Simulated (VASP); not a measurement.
## K2NiF4: cell size against the level of theory

Aim: relax K2NiF4 at several levels and hold each cell against experiment. The levels: PBEsol, LDA, PBE, r2SCAN and PBEsol + D3(BJ). The start is a cell from a database of measured crystal structures.

Program: VASP 6.6.1. Level of theory: PBEsol, spin-polarised from a ferromagnetic start (one magnetic atom a cell); plane waves and PAW (K_sv, Ni, F), in the first sound run; inputs show where later runs differ. Results are calculated unless marked as measured.

## Step 1: The starting structure

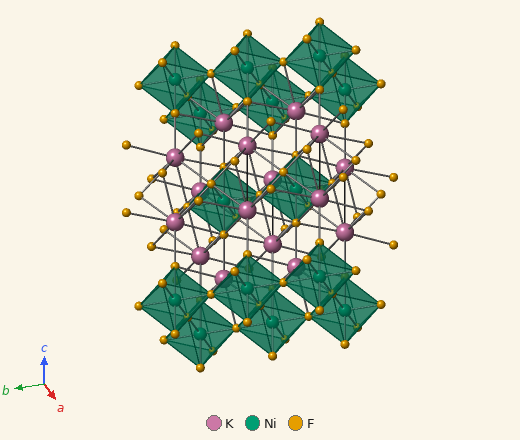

Start, viewed from a free direction; potassium pink, nickel teal, fluorine orange. 1×2×1 cells are drawn. This picture shows the conventional cell, with its axes. Some periodic images of atoms are drawn too.

As a file:

```xyz
7
Lattice="0.0000 -4.0130 0.0000 -4.0130 0.0000 0.0000 2.0065 -2.0065 -6.5440" Properties=species:S:1:pos:R:3 pbc="T T T"
K    -2.0065   -2.0065   -1.9139
K     0.0000   -4.0130   -4.6301
Ni    0.0000    0.0000    0.0000
F     0.0000   -2.0065    0.0000
F    -2.0065    0.0000    0.0000
F    -2.0065   -2.0065   -4.5375
F     0.0000   -4.0130   -2.0065
```

## Step 2: Relaxation with PBEsol

Properties are meant for the cell that this level of theory prefers, so cell and atoms are relaxed first (ISIF = 3) until forces and stress are small; EDIFFG sets the threshold. PBEsol restores the gradient expansion of exchange and is tuned for the cells of solids.

The input, INCAR:

```
SYSTEM = K2NiF4
PREC = Accurate
ENCUT = 560
EDIFF = 1E-06
NELM = 100
ISMEAR = -1
SIGMA = 0.05
LREAL = .FALSE.
ALGO = Normal
GGA = PS
NBANDS = 39
ISPIN = 2
MAGMOM = 0 0 1 0 0 0 0
LASPH = .TRUE.
LMAXMIX = 4
LORBIT = 11
LWAVE = .FALSE.
LCHARG = .FALSE.
KPAR = 2
IBRION = 2
NSW = 60
ISIF = 3
EDIFFG = -0.01
```

The input, POSCAR:

```
K2NiF4
1.0
    0.0000000000     -4.0130000000      0.0000000000
   -4.0130000000      0.0000000000      0.0000000000
    2.0065000000     -2.0065000000     -6.5440000000
K Ni F
2 1 4
Direct
    0.3537700000      0.6462300000      0.2924600000
    0.6462300000      0.3537700000      0.7075400000
    0.0000000000      0.0000000000      0.0000000000
    0.5000000000      0.0000000000      0.0000000000
    0.0000000000      0.5000000000      0.0000000000
    0.1533100000      0.8466900000      0.6933800000
    0.8466900000      0.1533100000      0.3066200000
```

The input, KPOINTS:

```
Automatic mesh
0
Gamma
6 6 6
0 0 0
```

The projector-augmented-wave data sets are K_sv, Ni and F (PBE family, release 64).

Run with:

```bash
> mpirun -np 2 vasp_std
```

The program printed:

```text
[banner, memory and clock lines left out]
running    2 mpi-ranks, on    1 nodes
 distrk:  each k-point on    1 cores,    2 groups
 distr:  one band on    1 cores,    1 groups

 POSCAR found type information on POSCAR K NiF
 POSCAR found :  3 types and       7 ions
|                                                                             |
|               ----> ADVICE to this user running VASP <----                  |
|                                                                             |
|     You enforced a specific xc type in the INCAR file but a different       |
|     [... a line on the potential file left out ...]
|     I HOPE YOU KNOW WHAT YOU ARE DOING!                                     |
|                                                                             |

 LDA part: xc-table for (Slater+PW92), standard interpolation
 POSCAR, INCAR and KPOINTS ok, starting setup
 FFT: planning ... GRIDC
 FFT: planning ... GRID_SOFT
 FFT: planning ... GRID
 WAVECAR not read
 entering main loop
       N       E                     dE             d eps       ncg     rms          rms(c)
DAV:   1     0.612831010629E+03    0.61283E+03   -0.28505E+04  4680   0.155E+03
DAV:   2     0.300641206363E+02   -0.58277E+03   -0.54958E+03  5006   0.436E+02
DAV:   3    -0.327548232243E+02   -0.62819E+02   -0.62037E+02  5708   0.152E+02
DAV:   4    -0.362741806440E+02   -0.35194E+01   -0.35076E+01  7744   0.270E+01
DAV:   5    -0.363466292169E+02   -0.72449E-01   -0.72381E-01  6684   0.370E+00    0.164E+01
DAV:   6    -0.327084466195E+02    0.36382E+01   -0.25228E+01  6563   0.407E+01    0.160E+01
DAV:   7    -0.325272378845E+02    0.18121E+00   -0.24030E+00  6734   0.209E+01    0.905E+00
DAV:   8    -0.325053287595E+02    0.21909E-01   -0.31767E-01  6584   0.399E+00    0.539E+00
DAV:   9    -0.324953828587E+02    0.99459E-02   -0.73412E-02  6830   0.365E+00    0.129E+00
DAV:  10    -0.325062594812E+02   -0.10877E-01   -0.30914E-02  6867   0.184E+00    0.324E-01
DAV:  11    -0.325077783912E+02   -0.15189E-02   -0.48881E-03  6837   0.736E-01    0.131E-01
DAV:  12    -0.325085374124E+02   -0.75902E-03   -0.94832E-04  5977   0.178E-01    0.817E-02
DAV:  13    -0.325088861596E+02   -0.34875E-03   -0.26493E-04  5508   0.965E-02    0.364E-02
DAV:  14    -0.325090036863E+02   -0.11753E-03   -0.88613E-05  5609   0.507E-02    0.155E-02
DAV:  15    -0.325090259069E+02   -0.22221E-04   -0.23774E-05  5602   0.258E-02    0.585E-03
DAV:  16    -0.325090275534E+02   -0.16465E-05   -0.21720E-06  5065   0.978E-03    0.413E-03
DAV:  17    -0.325090281346E+02   -0.58122E-06   -0.70351E-07  4094   0.556E-03
   1 F= -.32509028E+02 E0= -.32508898E+02  d E =-.325090E+02  mag=     1.9996
 curvature:   0.00 expect dE= 0.000E+00 dE for cont linesearch  0.000E+00
 trial: gam= 0.00000 g(F)=  0.123E-02 g(S)=  0.715E-02 ort = 0.000E+00 (trialstep = 0.100E+01)
 search vector abs. value=  0.838E-02
 bond charge predicted
       N       E                     dE             d eps       ncg     rms          rms(c)
DAV:   1    -0.325896336126E+02   -0.80606E-01   -0.16932E+00  4750   0.961E+00    0.214E+00
DAV:   2    -0.325203686890E+02    0.69265E-01   -0.26896E-01  5635   0.330E+00    0.677E-01
DAV:   3    -0.325148589699E+02    0.55097E-02   -0.96237E-03  6059   0.107E+00    0.418E-01
DAV:   4    -0.325139180551E+02    0.94091E-03   -0.37394E-03  6882   0.342E-01    0.248E-01
DAV:   5    -0.325138609047E+02    0.57150E-04   -0.43407E-04  8568   0.107E-01    0.140E-01
DAV:   6    -0.325139020586E+02   -0.41154E-04   -0.72918E-05  8781   0.108E-01    0.512E-02
DAV:   7    -0.325139151304E+02   -0.13072E-04   -0.28096E-05  8097   0.494E-02    0.138E-02
DAV:   8    -0.325139168068E+02   -0.16764E-05   -0.18010E-06  4847   0.119E-02    0.505E-03
DAV:   9    -0.325139183923E+02   -0.15855E-05   -0.57552E-07  4074   0.651E-03    0.263E-03
DAV:  10    -0.325139189808E+02   -0.58846E-06   -0.30199E-07  3947   0.325E-03
   2 F= -.32513919E+02 E0= -.32513782E+02  d E =-.489085E-02  mag=     1.9996
[...]
3 F= -.32514047E+02 E0= -.32513909E+02  d E =-.501905E-02  mag=     1.9996
[...]
4 F= -.32514862E+02 E0= -.32514724E+02  d E =-.815030E-03  mag=     1.9996
[...]
5 F= -.32515515E+02 E0= -.32515377E+02  d E =-.146821E-02  mag=     1.9996
 curvature:  -1.71 expect dE=-0.294E-03 dE for cont linesearch -0.345E-06
 trial: gam= 0.14812 g(F)=  0.193E-04 g(S)=  0.153E-03 ort = 0.146E-04 (trialstep = 0.145E+01)
 search vector abs. value=  0.199E-03
 bond charge predicted
       N       E                     dE             d eps       ncg     rms          rms(c)
DAV:   1    -0.325168184806E+02   -0.13037E-02   -0.57097E-02  4680   0.154E+00    0.247E-01
DAV:   2    -0.325159420463E+02    0.87643E-03   -0.26338E-03  5891   0.353E-01    0.116E-01
DAV:   3    -0.325157327852E+02    0.20926E-03   -0.21397E-04  6104   0.126E-01    0.593E-02
DAV:   4    -0.325156900340E+02    0.42751E-04   -0.63360E-05  6948   0.530E-02    0.302E-02
DAV:   5    -0.325156865581E+02    0.34759E-05   -0.82199E-06  7407   0.203E-02    0.138E-02
DAV:   6    -0.325156855734E+02    0.98473E-06   -0.13445E-06  4183   0.129E-02
   6 F= -.32515686E+02 E0= -.32515548E+02  d E =-.170178E-03  mag=     1.9997
 trial-energy change:   -0.000170  1 .order   -0.000175   -0.000252   -0.000098
 step:   2.8259(harm=  2.3592)  dis= 0.00250  next Energy=   -32.515728 (dE=-0.213E-03)
 reached required accuracy - stopping structural energy minimisation
```

Run time: 12 min. Hardware: 2 MPI ranks of AMD EPYC 7R43, shared host; peak memory 0.78 GiB.

The logs omit lines about the potential files and the build; timing stands in the text.

From OUTCAR (step 2):

```text
ion  position               nearest neighbor table
   1  0.354  0.646  0.292-   6 2.62   5 2.77   4 2.77   5 2.77   4 2.77   7 2.84   7 2.84   7 2.84
                             7 2.84   3 3.42   3 3.42   3 3.42   3 3.42
   2  0.646  0.354  0.708-   7 2.62   5 2.77   4 2.77   4 2.77   5 2.77   6 2.84   6 2.84   6 2.84
                             6 2.84   3 3.42   3 3.42   3 3.42   3 3.42
   3  0.000  0.000  0.000-   4 2.01   5 2.01   5 2.01   4 2.01   6 2.01   7 2.01   1 3.42   2 3.42
                             2 3.42   2 3.42   1 3.42   1 3.42   2 3.42   1 3.42
   4  0.500  0.000  0.000-   3 2.01   3 2.01   1 2.77   2 2.77   2 2.77   1 2.77
   5  0.000  0.500  0.000-   3 2.01   3 2.01   1 2.77   2 2.77   2 2.77   1 2.77
   6  0.153  0.847  0.693-   3 2.01   1 2.62   2 2.84   2 2.84   2 2.84   2 2.84
   7  0.847  0.153  0.307-   3 2.01   2 2.62   1 2.84   1 2.84   1 2.84   1 2.84

  LATTYP: Found a body centered tetragonal cell.
 ALAT       =     4.0130000000
 C/A-ratio  =     3.2614004485

 Subroutine GETGRP returns: Found 16 space group operations
 (whereof 16 operations were pure point group operations)

The static configuration has the point symmetry D_4h.

 Found     30 irreducible k-points:

   k-points           NKPTS =     30   k-points in BZ     NKDIM =     30   number of bands    NBANDS=     39

   dimension x,y,z NGX =    32 NGY =   32 NGZ =   56
   dimension x,y,z NGXF=    64 NGYF=   64 NGZF=  112

   ENCUT  =  560.0 eV  41.16 Ry    6.42 a.u.   7.74  7.74 13.76*2*pi/ulx,y,z

   NELECT =      56.0000    total number of electrons

 k-points in reciprocal lattice and weights: Automatic mesh
   0.00000000  0.00000000  0.00000000       0.005
   0.16666667  0.00000000  0.00000000       0.037
   0.33333333  0.00000000  0.00000000       0.037
   0.50000000  0.00000000 -0.00000000       0.019
   0.16666667  0.16666667  0.00000000       0.019
   0.33333333  0.16666667 -0.00000000       0.074
   0.50000000  0.16666667 -0.00000000       0.074
  -0.33333333  0.16666667  0.00000000       0.074
  -0.16666667  0.16666667  0.00000000       0.037
[...]
-0.16666667  0.16666667  0.33333333       0.019
   0.00000000  0.00000000  0.50000000       0.005

 average (electrostatic) potential at core
       1 -34.6489       2 -34.6489       3 -90.1568       4 -78.0020       5 -78.0020
       6 -77.2487       7 -77.2487

 E-fermi :   1.1815

 spin component 1
 k-point     1 :       0.0000    0.0000    0.0000
  band No.  band energies     occupation
    ...
     25      -1.5946      1.00000
     26      -1.0743      1.00000
     27      -0.5384      1.00000
     28      -0.5384      1.00000
     29      -0.4936      1.00000
     30       4.4157      0.00000
     31       7.7020      0.00000
     32       7.7612      0.00000
     33       8.3403      0.00000
     34       8.6388      0.00000
    ...

 k-point     2 :       0.1667    0.0000    0.0000
  band No.  band energies     occupation
    ...
     25      -1.2936      1.00000
     26      -0.8742      1.00000
     27      -0.5344      1.00000
     28      -0.4728      1.00000
     29      -0.2294      1.00000
     30       4.9342      0.00000
     31       7.7686      0.00000
     32       7.8030      0.00000
     33       8.6714      0.00000
     34       8.9471      0.00000
    ...

 k-point     3 :       0.3333    0.0000    0.0000
  band No.  band energies     occupation
    ...
     25      -1.1254      1.00000
     26      -0.5539      1.00000
     27      -0.5262      1.00000
     28      -0.3142      1.00000
     29       0.3321      1.00000
     30       6.1835      0.00000
     31       7.8270      0.00000
     32       7.9599      0.00000
     33       9.2096      0.00000
     34       9.5248      0.00000
    ...

 k-point     4 :       0.5000    0.0000   -0.0000
  band No.  band energies     occupation
    ...
     25      -1.0943      1.00000
     26      -0.5227      1.00000
     27      -0.4156      1.00000
     28      -0.2248      1.00000
     29       0.5888      0.99999
     30       7.3322      0.00000
     31       7.4520      0.00000
     32       8.1162      0.00000
     33       9.4087      0.00000
     34       9.4620      0.00000
    ...

 k-point     5 :       0.1667    0.1667    0.0000
  band No.  band energies     occupation
    ...
     25      -0.8177      1.00000
     26      -0.7473      1.00000
     27      -0.4715      1.00000
     28      -0.4643      1.00000
     29      -0.1318      1.00000
     30       5.3073      0.00000
     31       7.8668      0.00000
     32       7.9692      0.00000
     33       8.9167      0.00000
     34       9.1319      0.00000
    ...

 k-point     6 :       0.3333    0.1667   -0.0000
  band No.  band energies     occupation
    ...
     25      -0.5396      1.00000
     26      -0.4674      1.00000
     27      -0.4538      1.00000
     28      -0.3053      1.00000
     29       0.3245      1.00000
     30       6.3942      0.00000
     31       7.9019      0.00000
     32       8.0075      0.00000
     33       9.3528      0.00000
     34       9.4726      0.00000
    ...

  Total        0.0153455      0.0153455     -0.0668170      0.0000000      0.0000000      0.0000000
  in kB        0.2367210      0.2367210     -1.0307234      0.0000000      0.0000000      0.0000000
  external PRESSURE =      -0.1857605 kB  Pullay stress =       0.0000000 kB

  energy-cutoff  :      560.00
  volume of cell :      103.86
      direct lattice vectors                 reciprocal lattice vectors
    -0.000000000 -4.000724620 -0.000000000     0.000000000 -0.249954719  0.077053413
    -4.000724620 -0.000000000  0.000000000    -0.249954719  0.000000000 -0.077053413
     2.000362310 -2.000362310 -6.489005210    -0.000000000  0.000000000 -0.154106826

 POSITION                                       TOTAL-FORCE (eV/Angst)
 -----------------------------------------------------------------------------------
     -2.00036     -2.00036     -1.87849         0.000000     -0.000000      0.004267
      0.00000     -4.00072     -4.61052        -0.000000      0.000000     -0.004267
      0.00000     -4.00072     -0.00000        -0.000000      0.000000      0.000000
      0.00000     -2.00036     -0.00000         0.000000     -0.000000      0.000000
     -2.00036     -4.00072     -0.00000         0.000000     -0.000000      0.000000
     -2.00036     -2.00036     -4.49236         0.000000     -0.000000     -0.007794
      0.00000     -4.00072     -1.99664        -0.000000      0.000000      0.007794
 -----------------------------------------------------------------------------------
    total drift:                                0.000000     -0.000000      0.000000

  FREE ENERGIE OF THE ION-ELECTRON SYSTEM (eV)
  ---------------------------------------------------
  free  energy   TOTEN  =       -32.5156855734 eV

  energy  without entropy=      -32.5154109357  energy(sigma->0) =      -32.51554825

 reached required accuracy - stopping structural energy minimisation

 total charge
# of ion       s       p       d       tot
------------------------------------------
    1        1.954   5.577   0.029   7.561
    2        1.954   5.577   0.029   7.561
    3        0.308   0.405   8.176   8.889
    4        1.726   4.357   0.000   6.083
    5        1.726   4.357   0.000   6.083
    6        1.726   4.337   0.000   6.063
    7        1.726   4.337   0.000   6.063
--------------------------------------------------
tot         11.121  28.948   8.234  48.303

 magnetization (x)
# of ion       s       p       d       tot
------------------------------------------
    1        0.000   0.000   0.000   0.001
    2        0.000   0.000   0.000   0.001
    3        0.010   0.009   1.679   1.698
    4        0.007   0.073   0.000   0.080
    5        0.007   0.073   0.000   0.080
    6        0.002   0.053   0.000   0.056
    7        0.002   0.053   0.000   0.056
--------------------------------------------------
tot          0.028   0.262   1.679   1.969

[... 6 further parts left out ...]
```

CONTCAR:

```
K2NiF4
   1.00000000000000
    -0.0000000000000000   -4.0007246198560695   -0.0000000000000000
    -4.0007246198560695   -0.0000000000000000    0.0000000000000000
     2.0003623099280348   -2.0003623099280348   -6.4890052103414959
  K               Ni              F
     2     1     4
Direct
     0.3552562339121919    0.6447437660878081    0.2894875321756092
     0.6447437660878081    0.3552562339121919    0.7105124678243908
     1.0000000000000000    0.0000000000000000    0.0000000000000000
     0.5000000000000000    0.0000000000000000    0.0000000000000000
     1.0000000000000000    0.5000000000000000    0.0000000000000000
     0.1538482126474713    0.8461517873525287    0.6923035747050503
     0.8461517873525287    0.1538482126474713    0.3076964252949497
```

The cell holds one magnetic atom, so no antiferromagnetic order fits into it. The gap is read on the k-mesh alone, so it is an upper bound where the band edges lie off the mesh. The valence top and the conduction bottom belong to opposite spins. The PAW data sets were made with PBE, which is usual practice but a small mismatch for other functionals. The run keeps the 16 symmetry operations of its start, so it cannot find a distortion of lower symmetry.

Step by step:

```csv
step,energy less that of the first step (eV),largest force (eV/Å),pressure (GPa),volume (Å³)
1,0.0000,0.1066,-0.88,105.39
2,-0.0049,0.0749,-0.09,104.13
3,-0.0050,0.0687,0.07,103.90
4,-0.0058,0.0475,0.07,103.85
5,-0.0065,0.0126,0.06,103.75
6,-0.0067,0.0078,-0.02,103.86
```

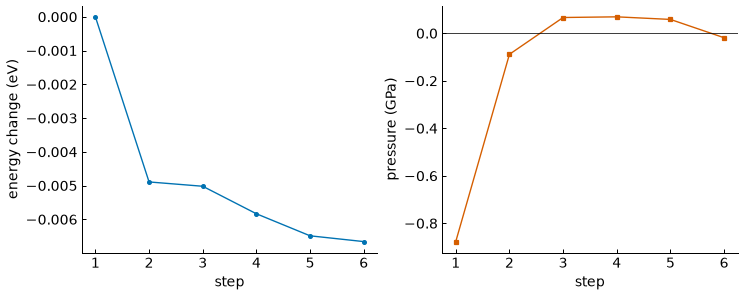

Energy and pressure along the relaxation.

```csv
"conventional cell, symmetrised",before,after,change
a (Å),4.013,4.001,-0.3 %
b (Å),4.013,4.001,-0.3 %
c (Å),13.088,12.978,-0.8 %
volume (Å³/atom),15.06,14.84,-1.4 %
```

The atoms that moved most (Å, as changes of fractional coordinates times the final cell):

```csv
atom,dx,dy,dz,length
K1,0.000,0.000,0.019,0.019
K2,0.000,0.000,-0.019,0.019
F7,0.000,0.000,-0.007,0.007
F6,0.000,0.000,0.007,0.007
```

The relaxed structure:

```xyz
7
Lattice="0.0000 -4.0007 0.0000 -4.0007 0.0000 0.0000 2.0004 -2.0004 -6.4890" Properties=species:S:1:pos:R:3 pbc="T T T"
K    -2.0004   -2.0004   -1.8785
K     0.0000   -4.0007   -4.6105
Ni    0.0000    0.0000    0.0000
F     0.0000   -2.0004    0.0000
F    -2.0004    0.0000    0.0000
F    -2.0004   -2.0004   -4.4924
F     0.0000   -4.0007   -1.9966
```

This step gave:

```yaml
electrons: 56
bands: 39
irreducible_k_points: 30
symmetry_operations: 16
free_energy_toten: -32.52 eV
energy_at_zero_smearing: -32.52 eV
fermi_energy: 1.181 eV
pressure: -0.01858 GPa
moment_of_the_cell_from_the_last_line_of_the_log: 2.000 μB
metallic: no
valence_top_at_k: 0.5, 0.5, 0
conduction_bottom_at_k: 0, 0, 0.5
least_direct_gap_at_k: 0.5, 0, 0.1667
scf_cycles_over_all_ionic_steps: 53
gap_on_the_k_mesh: 0.4791 eV
least_direct_gap_on_the_k_mesh: 0.9181 eV
```

Spin moment in the PAW sphere by atom:

```csv
atom,spin moment in the PAW sphere (μB)
K1,0.00
K2,0.00
Ni3,1.70
F4,0.08
F5,0.08
F6,0.06
F7,0.06
```

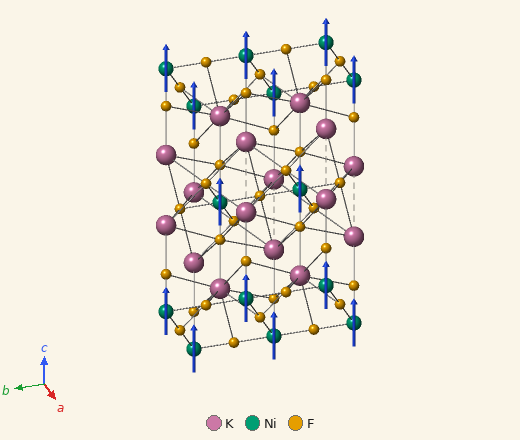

Spin moment in the PAW sphere as arrows, the longest 1.70 μB. Up and down stand for the sign. Arrows give size and sign along the axis of quantisation, drawn up and down the page. 1×2×1 conventional cells are drawn. Some periodic images of atoms are drawn too.

It ends with a largest force of 0.008 eV/Å and a pressure of -0.02 GPa. The volume lies -1.4 % from that of the database's start, which holds the thermal and zero-point expansion of its experiment. The conventional cell has a = 4.001 and c = 12.978 Å.

[end of part 1 of 3]

[Lines on the potential files, build, host, timing and source positions are cut from VASP's logs without a mark.]

[Logs are printed without paths, hosts, clocks, repeated set-up lines and the standing remarks that a program may print on its own settings, such as how far it seeks lower states.]

[Hosts, paths, dates, database ids (printed as entryN), source tags and the programs' standing remarks are cut or masked in the printed files.]

[A measured line is paired with the nearest computed mode of its activity, which favours agreement.]

[In band tables of VASP the shares of atoms and orbitals are scaled to a sum of 1 inside the atoms' spheres.]
